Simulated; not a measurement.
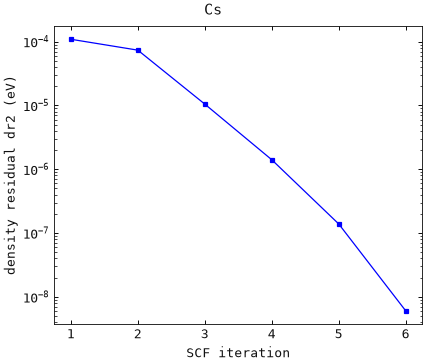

The plot shows the SCF iterations of a calculation: density residual dr2. The starting density is a sum of atomic densities corrected by a trained network, so the first residual is already small.

Cs (2 atoms in the cell), run with an electronic-structure code.

```
crystal:
  lattice:
    - [8.64897764, 0.0, 0.0]
    - [0.0, 8.64897764, 0.0]
    - [0.0, 4.32448882, 3.1044587434]
  atoms:
    - { symbol: Cs, position: [0.5, 0.5, 0.0] }
    - { symbol: Cs, position: [0.0, 0.0, 0.0] }
basis:
  ecutwfc: 420
  ecutrho_ratio: 2
kpoints:
  mp_grid: { grid: [4, 4, 11] }
hamiltonian:
  xc: pbe
scf:
  occupations: { method: gaussian, width: 0.1 }
  max_iter: 80
output:
  forces: true
  eigenvalues: true
  stress: true
```

Run as:
```bash
dft run input.yaml --threads 8 --pin off --max-ram 20480MiB --backend cpu --events-out ev --progress --plain --runs-dir out
```

Did the calculation converge?

It converged, after 6 iterations. The residual falls at every step.

Read the residual at the first and at the last step drawn.

It starts near 10⁻⁴ and ends near 6 × 10⁻⁹ eV.

Is anything amiss with this input?

The input holds an odd setting (a density cutoff under four times that of the waves), but it does no harm here: the energy lies within 1 meV per atom of a run with usual settings.

Cost: of two timed runs behind this (inputs of 2 atoms), the shorter needed 4.7 s of wall time and the longer 5.1 s, on 8 threads of Intel Xeon Platinum 8259CL (Skylake/Cascade Lake). Of these: PBE single point, 4.7 s. The hosts were shared, so the times are rough. The program was a development build.
